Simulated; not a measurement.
# CaPd: elastic constants, part 2 of 2

Aim: the elastic tensor from the stress of slightly strained cells, and the moduli that follow. Runs: cell and atoms relaxed (PAW); reference run (PAW); cell relaxed at 10 GPa (PAW); at 10 GPa (PAW).

DFT r²SCAN. The steps go on from the part before.

## (5) More of the same log: cell relaxed at 10 GPa

The log, continued, cut to the lines that bear on the results:

```text
SCF iter   3: F=—  HF=-8808.615259 eV  |F-HF|=—  |Δ(HF+E_count)|=   9.71e-6  Δρ=1.54e-4  dr2=1.18e-5  dr2_τ=7.82e-7  ethr=8.01e-9  ⟨swp⟩=2.9  Hψ=2890  notcnv=0  recentre
[...]
relax step   5: F+E_penalty+E_count = -8808.61525642 eV  Δ(F+E_penalty+E_count) = +2.647e-3 eV  max|allowed force component| = 6.837e-30 eV/Å  Δτ_max = 0.0000 Å  P = +9.931 GPa  Ω = 38.034 Å³  stress off target by 6.86e-2 GPa  SCF on the basis re-selected at this cell (its energy is not [...]
relax step   6: F+E_penalty+E_count = -8808.61372173 eV  Δ(F+E_penalty+E_count) = +1.535e-3 eV  max|allowed force component| = 2.038e-30 eV/Å  Δτ_max = 0.0000 Å  P = +9.999 GPa  Ω = 38.009 Å³  energy of the carried Pulay correction = +1.842e-5 eV  (6 SCF iters, dr2 threshold 1.18e-8 eV, accepted)
[...]
        9.998639       0.000000       0.000000
        0.000000       9.998639      -0.000000
        0.000000      -0.000000       9.998639
  P = ⅓ Tr σ = 9.9986 GPa (99.986 kbar)
--- Band table (eV; the first three rows and the last of 84) ---
  k-point 0: bands = ["-72.8929", "-37.8040", "-37.8040", "-37.8040", "-28.2964", "-8.3384", "-8.3384", "-8.3384", "7.9946", "9.6198", "9.6198", "11.3251", "11.3251", "11.3251", "17.2216", "17.2216", "20.3578", "20.3578"]
[...]
--- Relaxed structure (5 steps of the walk, 5 accepted, 2 SCFs on fresh bases) ---
  F+E_penalty+E_count = -8808.61371462 eV   max|allowed force component| = 1.578e-30 eV/Å   (the final SCF, on the basis selected at the relaxed cell)
  cell:  # Å, volume = 38.0086 Å³
    - [3.362228551064865, 1.2839532962581572e-34, 9.669773262444246e-34]
    - [1.2839532962581574e-34, 3.362228551064865, 0.0]
    - [9.669773262444246e-34, 0.0, 3.362228551064865]
  atoms:
    - { symbol: Ca, position: [3.749803486300336e-47, -3.664846697832652e-35, -3.664846697833276e-35] }
    - { symbol: Pd, position: [0.5, 0.5, 0.5] }
```

Run time: 36 s. Hardware: 1 thread of Intel Xeon Platinum 8488C (Sapphire Rapids), shared host; peak memory 0.52 GiB.

Step by step:

| step | energy from step 1 (eV/cell) | largest force component (eV/Å) | pressure (GPa) | volume (Å³) |
| --- | --- | --- | --- | --- |
| 1 | 0.0000 | 0.0000 | 0.03 | 43.00 |
| 2 | 0.2078 | 0.0000 | 12.91 | 37.01 |
| 3 | 0.1249 | 0.0000 | 9.49 | 38.22 |
| 4 | 0.1359 | 0.0000 | 9.98 | 38.03 |
| 5 | 0.1386 | 0.0000 | 9.93 | 38.03 |
| 6 | 0.1401 | 0.0000 | 10.00 | 38.01 |
| 7 | 0.1401 | 0.0000 | 10.00 | 38.01 |

Step 1 is the start. Steps 5, 7 repeat the geometry before on a plane-wave basis chosen anew for that cell, so the energy can jump there without any move; the table keeps such jumps.

| input's cell | before | after | change |
| --- | --- | --- | --- |
| a (Å) | 3.503 | 3.362 | -4.0 % |
| b (Å) | 3.503 | 3.362 | -4.0 % |
| c (Å) | 3.503 | 3.362 | -4.0 % |
| volume (Å³/atom) | 21.50 | 19.00 | -11.6 % |

## (6) At 10 GPa, PAW

File input.yaml:

```yaml
crystal:
  lattice:
    - [3.36222855106, 0.0, 0.0]
    - [0.0, 3.36222855106, 0.0]
    - [0.0, 0.0, 3.36222855106]
  atoms:
    - { symbol: Ca, position: [0.0, 0.0, 0.0] }
    - { symbol: Pd, position: [0.5, 0.5, 0.5] }
kpoints:
  mp_grid: { grid: [12, 12, 12] }
scf:
  occupations: { method: fermi_dirac, width: 0.08 }
hamiltonian:
  xc: r2scan
  pseudopotentials: { kind: paw }
elastic:
  mode: relaxed_ion
  stencil: four_point
  amplitude: 0.005
```

The run is started by

```sh
> dft run input.yaml --threads 1 --pin off --max-ram 2560MiB --backend cpu --events-out ev --progress --plain --runs-dir out
```

Standard output:

```text
[... 10 set-up lines as earlier in the session ...]
Crystal: 2 atoms, lattice volume = 38.009 Å³
Basis set: ecut = 500 eV, 949 PW (Γ), exchange–correlation on 100×100×100 points (64 copies of the dense FFT grid, shifted against one another)
Bands: 18, of which v1, the nominal top of the filled ones, is band 14 counted from 1 (13 counted from 0)
[... 1 set-up line as earlier in the session ...]
Space group: Pm-3m (ITA 221), of the structure as read, at distance tolerance 3.4e-5 Å
k-points: 84 of 1728
[... 10 set-up lines as earlier in the session ...]
SCF iter   1: F=—  HF=-8808.544345 eV  |F-HF|=—  |Δ(HF+E_count)|=         —  Δρ=1.26e-2  dr2=8.64e-2  dr2_τ=2.47e-2  ethr=1.77e-3  ⟨swp⟩=6.4  Hψ=8292  notcnv=0
preconditioner: auto → none  [metal: Δε(μ)=0.028 eV  Ē_g=12.839 eV  σ=0.080 eV  W_gap=0.09  n_scr=6 (ndim 8)  ℏωp=25.6 eV  f_vac=0.000  D(μ)=0.67/eV (n_scr^D=0)  sad-step TF]
SCF iter   2: F=—  HF=-8808.615473 eV  |F-HF|=—  |Δ(HF+E_count)|=   7.11e-2  Δρ=6.25e-3  dr2=1.15e-2  dr2_τ=1.37e-3  ethr=3.09e-4  ⟨swp⟩=2.4  Hψ=2934  notcnv=0
SCF iter   3: F=—  HF=-8808.613620 eV  |F-HF|=—  |Δ(HF+E_count)|=   1.85e-3  Δρ=1.85e-3  dr2=1.97e-3  dr2_τ=1.86e-4  ethr=4.10e-5  ⟨swp⟩=2.5  Hψ=2898  notcnv=0
SCF iter   4: F=—  HF=-8808.613693 eV  |F-HF|=—  |Δ(HF+E_count)|=   7.31e-5  Δρ=8.04e-4  dr2=2.44e-4  dr2_τ=2.85e-5  ethr=7.02e-6  ⟨swp⟩=2.0  Hψ=1990  notcnv=0
SCF iter   5: F=—  HF=-8808.613704 eV  |F-HF|=—  |Δ(HF+E_count)|=   1.15e-5  Δρ=3.08e-4  dr2=3.21e-5  dr2_τ=6.47e-7  ethr=8.73e-7  ⟨swp⟩=1.7  Hψ=1658  notcnv=0
SCF iter   6: F=—  HF=-8808.613707 eV  |F-HF|=—  |Δ(HF+E_count)|=   2.83e-6  Δρ=3.74e-5  dr2=4.21e-7  dr2_τ=6.13e-8  ethr=1.14e-7  ⟨swp⟩=2.0  Hψ=2040  notcnv=0
SCF iter   7: F=—  HF=-8808.613715 eV  |F-HF|=—  |Δ(HF+E_count)|=   7.54e-6  Δρ=6.75e-6  dr2=2.63e-8  dr2_τ=5.54e-9  ethr=1.50e-9  ⟨swp⟩=2.0  Hψ=2698  notcnv=0
SCF iter   8: F=—  HF=-8808.613715 eV  |F-HF|=—  |Δ(HF+E_count)|=  5.20e-10  Δρ=1.23e-6  dr2=5.35e-10  dr2_τ=2.60e-11  ethr=9.38e-11  ⟨swp⟩=2.0  Hψ=2182  notcnv=0
SCF iter   9: F=—  HF=-8808.613715 eV  |F-HF|=—  |Δ(HF+E_count)|=  6.73e-11  Δρ=9.29e-8  dr2=1.65e-12  dr2_τ=4.43e-13  ethr=1.91e-12  ⟨swp⟩=2.0  Hψ=2340  notcnv=0
SCF iter  10: F=-8808.613715 eV  HF=-8808.613715 eV  |F-HF|=1.82e-12  |Δ(HF+E_count)|=  5.46e-12  Δρ=1.19e-8  dr2=3.14e-14  dr2_τ=7.05e-15  ethr=1.00e-12  ⟨swp⟩=5.0  Hψ=5751  notcnv=0
SCF 1 converged in 10 iterations: F = -8808.613715 eV  dr2 = 3.14e-14
[... 2 set-up lines as earlier in the session ...]
[... 2 lines left out ...]
preconditioner: auto → none  [metal: Δε(μ)=0.009 eV  Ē_g=12.786 eV  σ=0.080 eV  W_gap=0.03  n_scr=6 (ndim 8)  ℏωp=25.6 eV  f_vac=0.000  D(μ)=0.69/eV (n_scr^D=0)]
[... 1 line left out ...]
SCF 2 converged in 2 iterations: F = -8808.613715 eV  dr2 = 5.69e-14
Crystal: 2 atoms, lattice volume = 37.628 Å³
Basis set: ecut = 500 eV, 941 PW (Γ), exchange–correlation on 100×100×100 points (64 copies of the dense FFT grid, shifted against one another)
[... 1 set-up line as earlier in the session ...]
k-points: 196 of 1728
[... 2 lines left out ...]
preconditioner: auto → none  [metal: Δε(μ)=0.003 eV  Ē_g=12.803 eV  σ=0.080 eV  W_gap=0.01  n_scr=6 (ndim 8)  ℏωp=25.7 eV  f_vac=0.000  D(μ)=0.71/eV (n_scr^D=0)]
[... 10 lines left out ...]
SCF 3 converged in 11 iterations: F = -8808.588496 eV  dr2 = 6.55e-16
Crystal: 2 atoms, lattice volume = 38.389 Å³
Basis set: ecut = 500 eV, 973 PW (Γ), exchange–correlation on 100×100×100 points (64 copies of the dense FFT grid, shifted against one another)
[... 2 lines left out ...]
preconditioner: auto → none  [metal: Δε(μ)=0.014 eV  Ē_g=12.755 eV  σ=0.080 eV  W_gap=0.04  n_scr=6 (ndim 8)  ℏωp=25.4 eV  f_vac=0.000  D(μ)=0.69/eV (n_scr^D=0)]
[... 8 lines left out ...]
SCF 4 converged in 9 iterations: F = -8808.635909 eV  dr2 = 1.65e-14
Crystal: 2 atoms, lattice volume = 38.199 Å³
[... 1 line left out ...]
preconditioner: auto → none  [metal: Δε(μ)=0.011 eV  Ē_g=12.771 eV  σ=0.080 eV  W_gap=0.03  n_scr=6 (ndim 8)  ℏωp=25.5 eV  f_vac=0.000  D(μ)=0.69/eV (n_scr^D=0)]
[... 5 lines left out ...]
SCF 5 converged in 6 iterations: F = -8808.625196 eV  dr2 = 1.36e-14
Crystal: 2 atoms, lattice volume = 37.819 Å³
[... 1 line left out ...]
preconditioner: auto → none  [metal: Δε(μ)=0.016 eV  Ē_g=12.802 eV  σ=0.080 eV  W_gap=0.05  n_scr=6 (ndim 8)  ℏωp=25.6 eV  f_vac=0.000  D(μ)=0.69/eV (n_scr^D=0)]
[... 5 lines left out ...]
SCF 6 converged in 6 iterations: F = -8808.601470 eV  dr2 = 5.18e-14
Crystal: 2 atoms, lattice volume = 38.008 Å³
[... 1 set-up line as earlier in the session ...]
k-points: 301 of 1728
[... 2 lines left out ...]
preconditioner: auto → none  [metal: Δε(μ)=0.006 eV  Ē_g=12.787 eV  σ=0.080 eV  W_gap=0.02  n_scr=6 (ndim 8)  ℏωp=25.6 eV  f_vac=0.000  D(μ)=0.69/eV (n_scr^D=0)]
[... 8 lines left out ...]
SCF 7 converged in 9 iterations: F = -8808.613161 eV  dr2 = 1.26e-14
[... 2 lines left out ...]
preconditioner: auto → none  [metal: Δε(μ)=0.004 eV  Ē_g=12.787 eV  σ=0.080 eV  W_gap=0.01  n_scr=6 (ndim 8)  ℏωp=25.6 eV  f_vac=0.000  D(μ)=0.69/eV (n_scr^D=0)]
[... 8 lines left out ...]
SCF 8 converged in 9 iterations: F = -8808.613161 eV  dr2 = 1.55e-14
SCF iter   1: F=—  HF=-8808.613572 eV  |F-HF|=—  |Δ(HF+E_count)|=         —  Δρ=5.17e-6  dr2=1.94e-10  dr2_τ=1.22e-10  ethr=1.00e-12  ⟨swp⟩=9.6  Hψ=41486  notcnv=0
preconditioner: auto → none  [metal: Δε(μ)=0.003 eV  Ē_g=12.786 eV  σ=0.080 eV  W_gap=0.01  n_scr=6 (ndim 8)  ℏωp=25.6 eV  f_vac=0.000  D(μ)=0.69/eV (n_scr^D=0)]
SCF iter   2: F=—  HF=-8808.613572 eV  |F-HF|=—  |Δ(HF+E_count)|=   7.85e-8  Δρ=2.59e-6  dr2=5.31e-11  dr2_τ=1.17e-9  ethr=6.95e-13 (applied; sched 1.00e-12)  ⟨swp⟩=2.0  Hψ=10917  notcnv=0
SCF iter   3: F=—  HF=-8808.613572 eV  |F-HF|=—  |Δ(HF+E_count)|=   2.98e-8  Δρ=5.46e-7  dr2=1.32e-10  dr2_τ=1.40e-11  ethr=1.90e-13 (applied; sched 1.00e-12)  ⟨swp⟩=2.0  Hψ=8520  notcnv=0  recentre
SCF iter   4: F=—  HF=-8808.613572 eV  |F-HF|=—  |Δ(HF+E_count)|=  1.06e-10  Δρ=7.59e-8  dr2=3.93e-13  dr2_τ=7.47e-13  ethr=4.73e-13 (applied; sched 1.00e-12)  ⟨swp⟩=2.0  Hψ=6963  notcnv=0
SCF iter   5: F=-8808.613572 eV  HF=-8808.613572 eV  |F-HF|=1.82e-12  |Δ(HF+E_count)|=  1.82e-11  Δρ=1.78e-8  dr2=3.85e-14  dr2_τ=1.69e-14  ethr=1.00e-12  ⟨swp⟩=4.3  Hψ=17895  notcnv=0
SCF 9 converged in 5 iterations: F = -8808.613572 eV  dr2 = 3.85e-14
SCF iter   1: F=—  HF=-8808.613572 eV  |F-HF|=—  |Δ(HF+E_count)|=         —  Δρ=5.17e-6  dr2=1.95e-10  dr2_τ=1.22e-10  ethr=1.00e-12  ⟨swp⟩=9.8  Hψ=42580  notcnv=0
SCF iter   2: F=—  HF=-8808.613572 eV  |F-HF|=—  |Δ(HF+E_count)|=   7.85e-8  Δρ=2.59e-6  dr2=5.33e-11  dr2_τ=1.17e-9  ethr=6.95e-13 (applied; sched 1.00e-12)  ⟨swp⟩=2.0  Hψ=10919  notcnv=0
SCF iter   3: F=—  HF=-8808.613572 eV  |F-HF|=—  |Δ(HF+E_count)|=   2.98e-8  Δρ=5.52e-7  dr2=1.35e-10  dr2_τ=1.45e-11  ethr=1.90e-13 (applied; sched 1.00e-12)  ⟨swp⟩=2.0  Hψ=8520  notcnv=0  recentre
SCF iter   4: F=—  HF=-8808.613572 eV  |F-HF|=—  |Δ(HF+E_count)|=  1.13e-10  Δρ=7.58e-8  dr2=4.01e-13  dr2_τ=7.39e-13  ethr=4.83e-13 (applied; sched 1.00e-12)  ⟨swp⟩=2.0  Hψ=6967  notcnv=0
SCF iter   5: F=-8808.613572 eV  HF=-8808.613572 eV  |F-HF|=0.00e0  |Δ(HF+E_count)|=  2.18e-11  Δρ=1.79e-8  dr2=3.85e-14  dr2_τ=1.73e-14  ethr=1.00e-12  ⟨swp⟩=4.3  Hψ=17892  notcnv=0
SCF 10 converged in 5 iterations: F = -8808.613572 eV  dr2 = 3.85e-14
SCF converged after 2 iterations
Free energy (F): -8808.613715 eV
Harris-Foulkes:  -8808.613715 eV  (|F-HF|=0.00e0)
Internal energy: -8808.599536 eV  (E = F + TS)
E sigma→0 (E₀):  -8808.606625 eV
Entropy (-TS):   -0.014179 eV (-7.089 meV/atom)
Fermi energy:    13.790729 eV
--- Per-component energies (eV) ---
  E_band       = -349.448152
  E_kinetic    = 801.615718
  E_local      = -2899.742744  (includes V_loc(G=0)·N_el)
  E_nonlocal   = 280.468422
  E_hartree    = 1140.398354
  E_xc         = -299.216111
  E_vxc        = -430.484501  (∫ρ·V_xc dr)
  E_paw        = -4637.124142  (= ΣΔE_a)
  E_vpaw       = -411.653956  (= ΣTr[D̂ρ^β])
  E_aug_tail   = 0.000099  (compensation charges beyond the density's cutoff)
  E_vtau       = 29.552116  (kinetic-family band-sum trace: ∫τ·v_τ [+ j·A + Jᵃ·Aᵃ] dr)
  E_ewald      = -3194.326380
  E_core_change = -0.672752  (= ΣΔE_core)
  E_smearing   = -0.014179  (= −TS)
  E_closure    = 0.000000  (closes the sum)
  Σ components = -8808.613715   (vs F -8808.613715, Δ=0.00e0)
--- Forces (eV/Å), atoms counted from 1 ---
  atom   1  Ca    -0.00000000    -0.00000000     0.00000000
  atom   2  Pd     0.00000000     0.00000000     0.00000000
  max |Σ_I F_I| component: 8.11e-29 eV/Å
--- Stress (GPa, compression-positive) ---
        9.998638      -0.000000       0.000000
       -0.000000       9.998638       0.000000
        0.000000       0.000000       9.998638
  P = ⅓ Tr σ = 9.9986 GPa (99.986 kbar)
--- Band table (eV; the first three rows and the last of 84) ---
  k-point 0: bands = ["-72.8929", "-37.8040", "-37.8040", "-37.8040", "-28.2964", "-8.3384", "-8.3384", "-8.3384", "7.9946", "9.6198", "9.6198", "11.3251", "11.3251", "11.3251", "17.2216", "17.2216", "20.3578", "20.3578"]
  k-point 1: bands = ["-72.8928", "-37.8059", "-37.8039", "-37.8039", "-28.2938", "-8.3654", "-8.3369", "-8.3369", "8.1197", "9.6508", "9.6876", "11.3047", "11.3047", "11.3364", "17.1590", "17.2028", "19.9473", "19.9473"]
  k-point 2: bands = ["-72.8926", "-37.8107", "-37.8036", "-37.8036", "-28.2868", "-8.4385", "-8.3328", "-8.3328", "8.4791", "9.7381", "9.8850", "11.2499", "11.2499", "11.3674", "16.9856", "17.0473", "19.2336", "19.2336"]
  k-point 83: bands = ["-72.8895", "-37.8248", "-37.8248", "-37.8248", "-28.1973", "-8.6193", "-8.6193", "-8.6193", "10.4232", "10.4232", "10.4232", "12.1326", "12.1326", "14.0530", "14.0530", "14.0530", "19.3877", "21.0624"]
--- Elastic constants: 2 strain directions × 4 members + reference (group order 48) ---
  dense FFT box of the reference and of every strained cell: 25×25×25
  strains applied: 11, 23; error gains: componentwise 1.00 (the most a stress slope's error grows in a printed constant), spectral 1.73 (1 for all six strains in a standard setting)
  C = ∂σ_k/∂η_j (tension-positive GPa; Voigt order 11 22 33 23 13 12):
       127.490     89.738     89.738     -0.000     -0.000     -0.000
        89.738    127.490     89.738     -0.000     -0.000     -0.000
        89.738     89.738    127.490     -0.000     -0.000     -0.000
        -0.000      0.000     -0.000     41.414     -0.000      0.000
         0.000      0.000     -0.000      0.000     41.414      0.000
        -0.000      0.000      0.000      0.000      0.000     41.414
  reference stress σ⁰ (GPa):     -9.999     -9.999     -9.999     -0.000     -0.000      0.000
  C* (energy form; C + prestress term) asymmetry max|C*_kj − C*_jk| = 9.264e-17 GPa — a small one proves nothing (zero by symmetry where the batch's group is 432, −43m or m−3m); a large one is finite-difference/SCF noise where every solve meets its electron count
  moduli (Voigt/Reuss/Hill, GPa): K = 102.32/102.32/102.32   G = 32.40/28.03/30.21   E = 82.52   ν = 0.366
  mechanically stable: yes (min eigenvalue of sym C = 37.75 GPa)
  strain η (Voigt 11):  stress-route row diagonal C_11 = 127.49 GPa, energy-path curvature d²(F+E_count+ΔE)/dδ²/Ω₀ = 127.49 GPa
    cells at ±δ against ±2δ: C11 127.30 and 126.74 GPa, apart by 0.44 % of the column's largest entry
         δ    σ_11 (GPa)             F (eV)   n_scf  n_hpsi   n_pw
    -1.000e-2     -11.2473       -8808.5884958      11   81582    976   relax 0 steps, max|allowed force component| 5.29e-29 eV/Å
    -5.000e-3     -10.6307       -8808.6014701       6   69183    976   relax 0 steps, max|allowed force component| 5.13e-29 eV/Å
     5.000e-3      -9.3577       -8808.6251960       6   65846    992   relax 0 steps, max|allowed force component| 2.45e-29 eV/Å
     1.000e-2      -8.7126       -8808.6359087       9   69957    996   relax 0 steps, max|allowed force component| 7.65e-29 eV/Å
  strain η (Voigt 23):  stress-route row diagonal C_44 = 41.41 GPa, energy-path curvature d²(F+E_count+ΔE)/dδ²/Ω₀ = 46.42 GPa
    cells at ±δ against ±2δ: C44 41.41 and 41.41 GPa, apart by 0.00 % of the column's largest entry
         δ    σ_23 (GPa)             F (eV)   n_scf  n_hpsi   n_pw
    -1.000e-2      -0.4141       -8808.6131614       9  112384    982   relax 0 steps, max|allowed force component| 2.52e-29 eV/Å
    -5.000e-3      -0.2071       -8808.6135725       5   91110    984   relax 0 steps, max|allowed force component| 2.68e-29 eV/Å
     5.000e-3       0.2071       -8808.6135725       5   90021    984   relax 0 steps, max|allowed force component| 2.52e-29 eV/Å
     1.000e-2       0.4141       -8808.6131614       9  106452    982   relax 0 steps, max|allowed force component| 2.45e-29 eV/Å
```

Wall time 1.8 min (1 thread of Intel Xeon Platinum 8488C (Sapphire Rapids), shared host); peak memory 0.61 GiB.

C in GPa (Voigt order xx, yy, zz, yz, xz, xy):

```
127.5  89.7  89.7   0.0   0.0   0.0
 89.7 127.5  89.7   0.0   0.0   0.0
 89.7  89.7 127.5   0.0   0.0   0.0
  0.0   0.0   0.0  41.4   0.0   0.0
  0.0   0.0   0.0   0.0  41.4   0.0
  0.0   0.0   0.0   0.0   0.0  41.4
```

## (7) Side by side

| run | C11 | C12 | C44 | K | G | E | Poisson ratio |
| --- | --- | --- | --- | --- | --- | --- | --- |
| ions relaxed, PAW | 93.6 | 45.8 | 27.4 | 61.7 | 25.9 | 68.2 | 0.316 |
| at 10 GPa, PAW | 127.5 | 89.7 | 41.4 | 102.3 | 30.2 | 82.5 | 0.366 |

Constants and moduli in GPa; K, G and E are Hill averages.

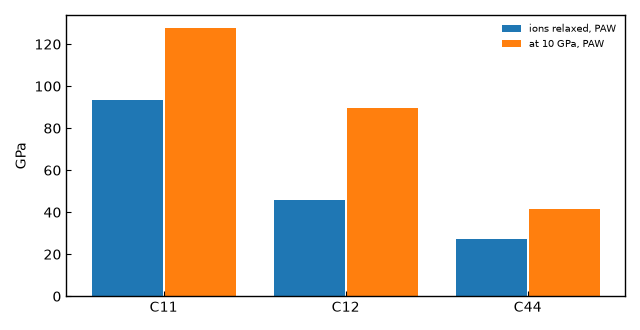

Elastic constants by run.

## (8) Summary of results

The summary covers parts 1 to 2.

| quantity | value |
| --- | --- |
| C11 (PAW) | 94 GPa |
| C12 (PAW) | 46 GPa |
| C44 (PAW) | 27 GPa |
| bulk, shear and Young's modulus | 62, 26, 68 GPa |
| Debye temperature from sound speeds | 256 K |
| universal anisotropy index | 0.02 |

All eigenvalues are positive, so the crystal is mechanically stable; by PAW K = 62 and G = 26 GPa, K/G = 2.38, on the ductile side of Pugh's rough line at 1.75, which was drawn for metals. Young's modulus runs from 63 to 72 GPa with direction. At 10 GPa K rises to 102 GPa. Cautions: frozen-core PAW files fitted under PBE, their cores solved anew for the functional of the run; responses of metals move with mesh and smearing.
